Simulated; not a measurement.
# The refractive index n and extinction coefficient k of CdS

Greenockite (CdS), hexagonal, space group P6₃mc (No. 186); a = 4.150 Å and c = 6.737 Å. The response was computed with PBEsol and spin–orbit coupling, for independent particles, on a mesh of 9 × 9 × 5 k-points with the bands interpolated in between, with Gaussian lines of 0.17 eV full width. The curves follow from the dielectric function for the field along the optic axis.

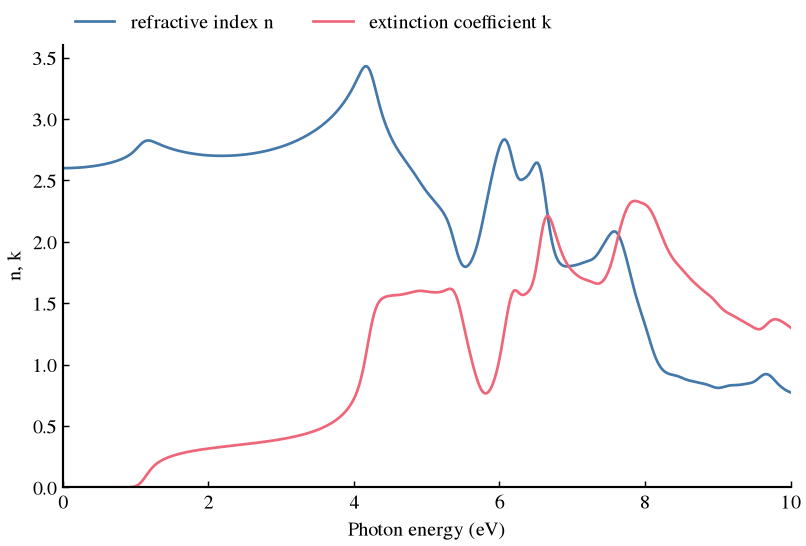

n is largest at 4.2 eV, with 3.43. Past its maximum n falls steeply while k is large: the anomalous dispersion of a strong absorption band.

The attraction between electron and hole is left out; it would move strength to lower energies. Local fields are left out too. PBEsol as a rule gives too small a gap, so direct absorption probably starts at a higher energy in the real crystal.

The run (SCF, optical response and bands, PBEsol, spin-orbit, CdS, 4 atoms, k-mesh 6×6×4, cutoff 420 eV, dense mesh 9×9×5) took 9.7 min on 4 threads of Intel Xeon at 2.50GHz (Skylake/Cascade Lake), shared host.
